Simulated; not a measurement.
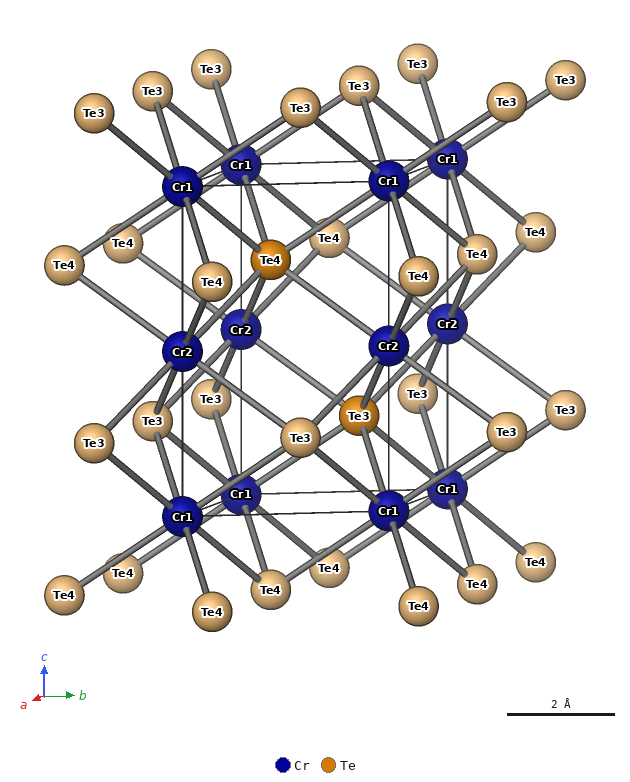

**Figure 1.** The structure (ball-and-stick view of the cell of the calculation, seen slightly off an axis; neighbours outside the cell are drawn fainter; atoms are numbered from 1 in the order of the input). Near neighbours in the crystal (not all of them lie inside the picture): Cr has 6 Te at 2.77 Å; Te has 6 Cr at 2.77 Å.

## Single-point calculation, with input and output: CrTe

- system: CrTe (P6₃/mmc, 4 atoms in the cell)
- method: DFT PBE+U, scalar-relativistic, plane waves, PAW, Ueff = 3.7 eV on Cr d, spin-polarised

The structure derives from an entry of the Crystallography Open Database. Figures and captions count atoms from 1; the log counts them from 0 in places.

### Input
```yaml
crystal:
  lattice:
    - [3.981, 0.0, 0.0]
    - [-1.9905, 3.4476471325, 0.0]
    - [0.0, 0.0, 6.211]
  atoms:
    - { symbol: Cr, position: [0.0, 0.0, 0.0], spin: 4.0 }
    - { symbol: Cr, position: [0.0, 0.0, 0.5], spin: 4.0 }
    - { symbol: Te, position: [0.3333333333, 0.6666666667, 0.25] }
    - { symbol: Te, position: [0.6666666667, 0.3333333333, 0.75] }
basis:
  ecutwfc: 420
  ecutrho_ratio: 4
kpoints:
  mp_grid: { grid: [6, 6, 4] }
hamiltonian:
  xc: pbe
  hubbard: { sites: [{ species: Cr, l: d, u_eff: 3.7 }] }
scf:
  occupations: { method: gaussian, width: 0.05 }
  lower_state_search: "off"
output:
  forces: true
  stress: true
  eigenvalues: true
  populations: true
  hubbard: { sites: [{ species: Cr, l: d }] }
magnetization:
  spin_polarized: true
checkpoint:
  read: start.run
  write: ck
  compress: false
  write_wavefunctions: false
  write_every: 100000
```

Machine: 4 threads of AMD EPYC (Zen 3), 189 GiB of memory available, shared host.

Launched with:
```bash
dft run input.yaml --threads 4 --pin off --max-ram 10240MiB --backend cpu --events-out ev --progress --plain --runs-dir out
```

### Log
```
Cr: projections on atomic orbitals take those of the free atom [Ne] 3s2 3p6 3d5 4s1, of charge +0.00 (hamiltonian.pseudopotentials.projection_atoms); the dataset's partial waves leave at most 7.0e-7 of an orbital's norm unspanned inside its sphere
Te: projections on atomic orbitals take those of the free atom [Kr] 4d10 5s2 5p4, of charge +0.00 (hamiltonian.pseudopotentials.projection_atoms); the dataset's partial waves leave at most 7.8e-6 of an orbital's norm unspanned inside its sphere
Engine: dft, x86_64-unknown-linux-gnu
Pseudopotentials: kind: paw
Pseudopotential: Cr, paw, valence charge 14, recommended cutoff 420 eV (normal), Cr.paw
Pseudopotential: Te, paw, valence charge 16, recommended cutoff 420 eV (normal), Te.paw
Functional definition: PBE
  parameter kappa = 0.804
  parameter beta = 0.06672455060314922
  exchange = pbe_x(kappa = kappa, mu = beta*pi^2/3)
  correlation = pbe_c(beta = beta)
Crystal: 4 atoms, lattice volume = 85.246 Å³
Basis set: ecut = 420 eV, 1701 PW (Γ), exchange–correlation on 54×54×90 points (8 copies of the dense FFT grid, shifted against one another)
Bands: 41, of which v1, the nominal top of the filled ones, is band 30 counted from 1 (29 counted from 0)
Symmetry: 24 space group operations
Space group: P63/mmc (ITA 194), of the structure as read, at distance tolerance 4.4e-5 Å
Magnetic group: BNS 194.263 (UNI 1493), of the structure as read, at distance tolerance 4.4e-5 Å
k-points: 21 of 144
Non-local potential: Cr, projectors of the file, l = 0: 3, l = 1: 2, l = 2: 3, l = 3: 1
Non-local potential: Te, projectors of the file, l = 0: 2, l = 1: 2, l = 2: 2, l = 3: 2
PAW form: soft (Blöchl's): semilocal exchange-correlation on the pseudo side does not see the compensation charge
PAW one-centre angular grid: Cr, 590 points (default); XC on 64 Gauss nodes
PAW one-centre angular grid: Te, 590 points (default); XC on 64 Gauss nodes
Initial density: read from a saved state, or passed on in memory by an earlier SCF of this step, an earlier step, the calling program or the single point that the run made first
Stability of the state it starts from, as read at its close in the collinear treatment: not read negative (Ritz values of 1 − χ₀K, real part plus size of imaginary part, from 0.80 to 0.98, by its mixing steps under the symmetry group of the SCF that read it); its run was given moments
Starting moments: Σ|m| = 8 μB on 2 of 4 sites; this step starts from the density that it was given
Initial wavefunctions: pseudopotential atomic-orbital guess
Functional: x = pbe(κ = 0.804, μ = 0.2195149727645171), c = pbe(β = 0.06672455060314922)
iter 1 solved again at ethr=4.20e-6 eV; its pass at ethr=3.10e-3 eV (dr2=2.52e-3 eV) is discarded
SCF iter   1: F=—  HF=-20712.370249 eV  |F-HF|=—  |Δ(HF+E_count)|=         —  Δρ=1.80e-3 (↑1.80e-3 ↓2.17e-4)  dr2=2.67e-3  dr2_m=6.61e-4  M=8.000 μB ∫|m|=9.134 μB  β_m=0.30  ethr=4.20e-6  ⟨swp⟩=2.7  Hψ=9693  notcnv=0
preconditioner: auto → Kerker (q_TF=auto, 2.573 Å⁻¹)  [metal: Δε(μ)=0.031 eV  Ē_g=9.239 eV  σ=0.050 eV  W_gap=0.34  n_scr=22 (ndim 8)  ℏωp=19.7 eV  f_vac=0.000  D(μ)=2.75/eV (n_scr^D=22)]
spin=Collinear: Kerker preconditioning applied to the charge; magnetization (m = ρ↑ − ρ↓) channel mixes plain (no charge-response kernel on spin).
SCF iter   2: F=—  HF=-20712.370677 eV  |F-HF|=—  |Δ(HF+E_count)|=   4.28e-4  Δρ=1.18e-3 (↑1.18e-3 ↓1.79e-4)  dr2=1.22e-3  dr2_m=2.86e-4  M=8.000 μB ∫|m|=9.133 μB  β_m=0.56  ethr=4.20e-6  ⟨swp⟩=1.2  Hψ=1744  notcnv=0
SCF iter   3: F=—  HF=-20712.371314 eV  |F-HF|=—  |Δ(HF+E_count)|=   6.37e-4  Δρ=3.93e-4 (↑3.93e-4 ↓8.84e-5)  dr2=2.12e-4  dr2_m=2.85e-5  M=8.000 μB ∫|m|=9.126 μB  β_m=0.65  ethr=2.04e-6  ⟨swp⟩=2.0  Hψ=2150  notcnv=0
SCF iter   4: F=—  HF=-20712.371352 eV  |F-HF|=—  |Δ(HF+E_count)|=   3.81e-5  Δρ=7.95e-5 (↑7.95e-5 ↓6.30e-5)  dr2=1.87e-5  dr2_m=7.09e-7  M=8.000 μB ∫|m|=9.122 μB  β_m=0.82  ethr=3.54e-7  ⟨swp⟩=2.3  Hψ=2460  notcnv=0
SCF iter   5: F=—  HF=-20712.371369 eV  |F-HF|=—  |Δ(HF+E_count)|=   1.65e-5  Δρ=1.99e-5 (↑1.99e-5 ↓1.68e-5)  dr2=1.27e-6  dr2_m=4.67e-8  M=8.000 μB ∫|m|=9.122 μB  β_m=0.91  ethr=3.12e-8  ⟨swp⟩=2.0  Hψ=2226  notcnv=0
SCF iter   6: F=—  HF=-20712.371369 eV  |F-HF|=—  |Δ(HF+E_count)|=   6.38e-7  Δρ=9.82e-6 (↑9.82e-6 ↓6.51e-6)  dr2=1.80e-7  dr2_m=8.62e-9  M=8.000 μB ∫|m|=9.122 μB  β_m=0.96  ethr=2.12e-9  ⟨swp⟩=2.0  Hψ=2201  notcnv=0
SCF iter   7: F=-20712.371370 eV  HF=-20712.371370 eV  |F-HF|=1.06e-9  |Δ(HF+E_count)|=   1.04e-7  Δρ=3.56e-6 (↑3.56e-6 ↓1.56e-6)  dr2=1.59e-8  dr2_m=2.55e-9  M=8.000 μB ∫|m|=9.122 μB  ethr=1.67e-10  ⟨swp⟩=5.3  Hψ=6084  notcnv=0
SCF 1 converged in 7 iterations: F = -20712.371370 eV  dr2 = 1.59e-8
  greatest PAW one-centre occupation: 1.000 electrons in one spin orbital (limit 2), on the Cr atom at site 1 (counted from 0), in its partial waves of l = 0
SCF converged after 7 iterations
Magnetization: 8.0000 μB (34.0000 up, 26.0000 down)
Absolute magnetization: 9.1317 μB (∫|ρ↑−ρ↓|, with the PAW one-centre terms)
Spin contamination: 0.4723 ħ² per cell (⟨S²⟩ above its minimum at these occupations)
Per-site moments (μB) at R_I (Å): [(3.8828636368764284, 1.144181578658101), (3.882863636876429, 1.144181578658101), (-0.22002955267184787, 1.144181578658101), (-0.22002955267184762, 1.144181578658101)]
Free energy (F): -20712.371370 eV
Harris-Foulkes:  -20712.371370 eV  (|F-HF|=1.06e-9)
Internal energy: -20712.367990 eV  (E = F + TS)
E sigma→0 (E₀):  -20712.369680 eV
Entropy (-TS):   -0.003379 eV (-0.845 meV/atom)
Fermi energy:    13.105928 eV
--- Per-component energies (eV) ---
  E_band       = -855.805800
  E_kinetic    = 1055.408438
  E_local      = -5284.907859  (includes V_loc(G=0)·N_el)
  E_nonlocal   = -444.778460
  E_hartree    = 2828.376763
  E_xc         = -527.839394
  E_vxc        = -564.449596  (∫ρ·V_xc dr)
  E_hubbard    = 2.411167  (on-site DFT+U / exact-exchange correction)
  E_vhub       = -13.590836  (the Hubbard potential's part of the band-sum identity)
  E_paw        = -11729.457319  (= ΣΔE_a)
  E_vpaw       = -1260.231089  (= ΣTr[D̂ρ^β])
  E_aug_tail   = 0.000358  (compensation charges beyond the density's cutoff)
  E_ewald      = -6611.581683
  E_smearing   = -0.003379  (= −TS)
  E_closure    = -0.000000  (closes the sum)
  Σ components = -20712.371370   (vs F -20712.371370, Δ=0.00e0)
--- Forces (eV/Å), atoms counted from 1 ---
  atom   1  Cr     0.00000000    -0.00000000     0.00000000
  atom   2  Cr     0.00000000     0.00000000     0.00000000
  atom   3  Te     0.00000000    -0.00000000    -0.00000000
  atom   4  Te    -0.00000000     0.00000000     0.00000000
  max |Σ_I F_I| component: 2.89e-19 eV/Å
--- Stress (GPa, compression-positive) ---
       13.392996      -0.000000      -0.000000
       -0.000000      13.392996       0.000000
       -0.000000       0.000000      12.452991
  P = ⅓ Tr σ = 13.0797 GPa (130.797 kbar)
--- Band table (eV; the first three rows and the last of 42) ---
  k-point 0 ↑: bands = ["-59.3836", "-59.3813", "-30.8481", "-30.8010", "-30.8010", "-30.7944", "-30.7944", "-30.7786", "-23.9545", "-23.9545", "-23.9523", "-23.9523", "-23.9485", "-23.9485", "-23.9446", "-23.9446", "-23.9374", "-23.9343", "-0.2420", "1.6766", "6.1513", "8.4543", "8.4543", "8.7048", "9.5123", "9.5123", "9.8507", "9.8507", "10.8405", "10.8405", "11.7713", "12.4182", "12.4182", "13.0815", "15.0493", "15.0493", "15.7486", "16.5526", "18.3230", "18.3230", "20.7364"]
  k-point 1 ↑: bands = ["-59.3824", "-59.3807", "-30.8385", "-30.8001", "-30.8001", "-30.7954", "-30.7954", "-30.7893", "-23.9531", "-23.9531", "-23.9518", "-23.9518", "-23.9491", "-23.9491", "-23.9460", "-23.9460", "-23.9370", "-23.9348", "-0.0443", "1.2536", "6.8540", "8.6220", "8.6220", "8.7347", "9.6198", "9.6198", "9.6227", "9.6227", "10.4072", "10.4072", "11.4154", "11.9828", "13.0728", "13.0728", "14.8070", "14.8070", "16.2400", "17.4697", "18.4415", "18.4415", "19.7927"]
  k-point 2 ↑: bands = ["-59.3807", "-59.3807", "-30.8144", "-30.8144", "-30.7978", "-30.7978", "-30.7978", "-30.7978", "-23.9506", "-23.9506", "-23.9506", "-23.9506", "-23.9494", "-23.9494", "-23.9494", "-23.9494", "-23.9359", "-23.9359", "0.5098", "0.5098", "8.1969", "8.1969", "9.0811", "9.0811", "9.0811", "9.0811", "9.9223", "9.9223", "9.9223", "9.9223", "11.0549", "11.0549", "14.0853", "14.0853", "14.0853", "14.0853", "17.2712", "17.2712", "18.8802", "18.8802", "18.8802"]
  k-point 20 ↓: bands = ["-55.4552", "-55.4552", "-26.9386", "-26.9386", "-26.9276", "-26.9276", "-26.9246", "-26.9246", "-23.9957", "-23.9957", "-23.9942", "-23.9942", "-23.9934", "-23.9934", "-23.9920", "-23.9920", "-23.9844", "-23.9844", "1.6767", "1.6767", "8.0528", "8.0528", "8.4207", "8.4207", "11.0406", "11.0406", "15.9003", "15.9003", "16.5147", "16.5147", "17.0213", "17.0213", "17.3457", "17.3457", "18.4416", "18.4416", "18.7106", "18.7106", "19.3325", "19.3325", "21.8324"]
Occupation matrices written to [file]
--- Löwdin populations: 4 sites ---
  site symbol       q [e]    m [muB]
     0     Cr     13.5252     4.3332
     1     Cr     13.5252     4.3332
     2     Te     16.3465    -0.3872
     3     Te     16.3465    -0.3872
  spilling = 0.004276 (of n_electrons = 60.000000)
--- Occupation matrices: 2 shells (run DFT+U table (all-electron-ortho-atomic); ε = 2.32e-3) ---
  Cr0 d_3D: site group D3d (-3m)
  Cr0 d_3D up     Tr n = 4.6168  λ = 0.836 0.836 0.979 0.983 0.983  [2× xz 0.34 Eg(1.00) | z2 1.00 A1g(1.00) | 2× x2-y2 0.34 Eg(1.00)]
  Cr0 d_3D dn     Tr n = 0.3598  λ = 0.031 0.031 0.040 0.129 0.129  [2× x2-y2 0.33 Eg(1.00) | z2 1.00 A1g(1.00) | 2× xz 0.33 Eg(1.00)]
  Cr1 d_3D: site group D3d (-3m)
  Cr1 d_3D up     Tr n = 4.6168  λ = 0.836 0.836 0.979 0.983 0.983  [2× xz 0.34 Eg(1.00) | z2 1.00 A1g(1.00) | 2× x2-y2 0.34 Eg(1.00)]
  Cr1 d_3D dn     Tr n = 0.3598  λ = 0.031 0.031 0.040 0.129 0.129  [2× x2-y2 0.33 Eg(1.00) | z2 1.00 A1g(1.00) | 2× xz 0.33 Eg(1.00)]
  Tr n, λ and their labels are of the run-group-symmetrised matrices; stabiliser: 24 of 48 elements of G0×{1,Θ} (closed), max defect 3.4e-15 at τ = 4.9e-4
```

### File populations.tsv
```
# site	symbol	l	j	q_up	q_dn
# orbitals = lowdin
# n_electrons = 60.000000
# spilling = 0.004276
# projection_atom_Cr: [Ne] 3s2 3p6 3d5 4s1
# projection_atom_Te: [Kr] 4d10 5s2 5p4
0	Cr	0_3S	-	0.997428	0.997721
0	Cr	0_4S	-	0.311097	0.233555
0	Cr	1_3P	-	2.998356	2.998704
0	Cr	2_3D	-	4.622318	0.365976
1	Cr	0_3S	-	0.997428	0.997721
1	Cr	0_4S	-	0.311097	0.233555
1	Cr	1_3P	-	2.998356	2.998704
1	Cr	2_3D	-	4.622318	0.365976
2	Te	0_5S	-	0.908281	0.872356
2	Te	1_5P	-	2.072117	2.496615
2	Te	2_4D	-	4.999301	4.997881
3	Te	0_5S	-	0.908281	0.872356
3	Te	1_5P	-	2.072117	2.496615
3	Te	2_4D	-	4.999301	4.997881
```

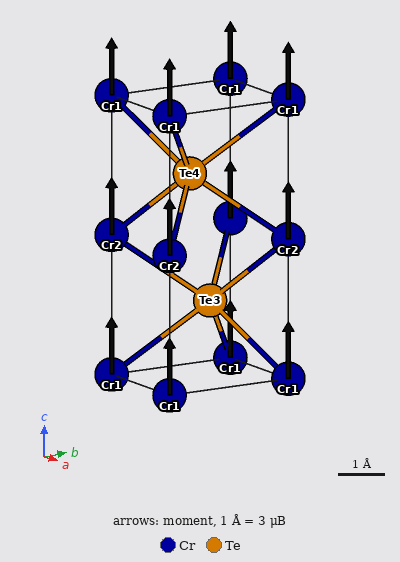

**Figure 2.** Magnetic moments of the sites as black arrows (ball-and-stick view of the cell of the calculation, seen slightly off an axis; atoms are numbered from 1 in the order of the input); small moments hardly show. The run is collinear, so the axis drawn is arbitrary. Site moments: Cr1, Cr2 (3.88 μB); Te3, Te4 (−0.22 μB). They are counted near the atoms and needn't add up to the moment of the cell.

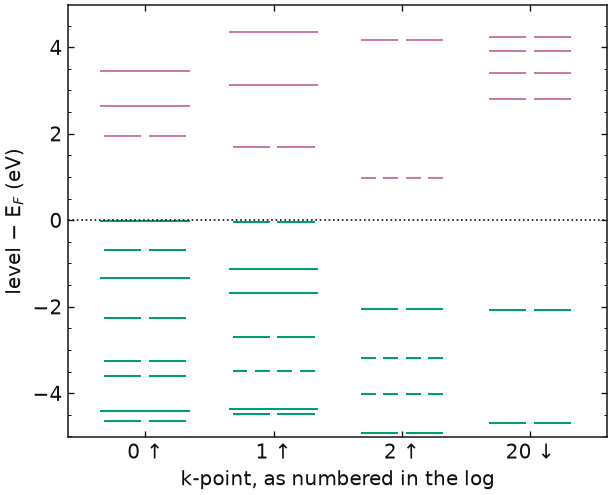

**Figure 3.** Kohn–Sham levels near the Fermi level (dotted) at the few k-points that the log prints; levels within 0.02 eV of each other stand side by side. The system is metallic on the full mesh.

### Results in brief

```tsv
quantity	value
outcome	converged
space group (tolerance 0.01 Å)	P6₃/mmc (194)
electrons treated	60
free energy	−20712.3714 eV
Fermi energy	13.106 eV
gap on the k-point mesh	none (metallic)
net moment of the cell	8.00 μB
integrated absolute moment	9.13 μB
pressure	13.08 GPa
largest force (length of the vector)	under 0.001 eV/Å
wall time	6 s (CPU time 19 s)
peak memory	0.56 GiB
```

### Notes

The cell is under a pressure of 13.1 GPa at this level, so it is not at its equilibrium volume.
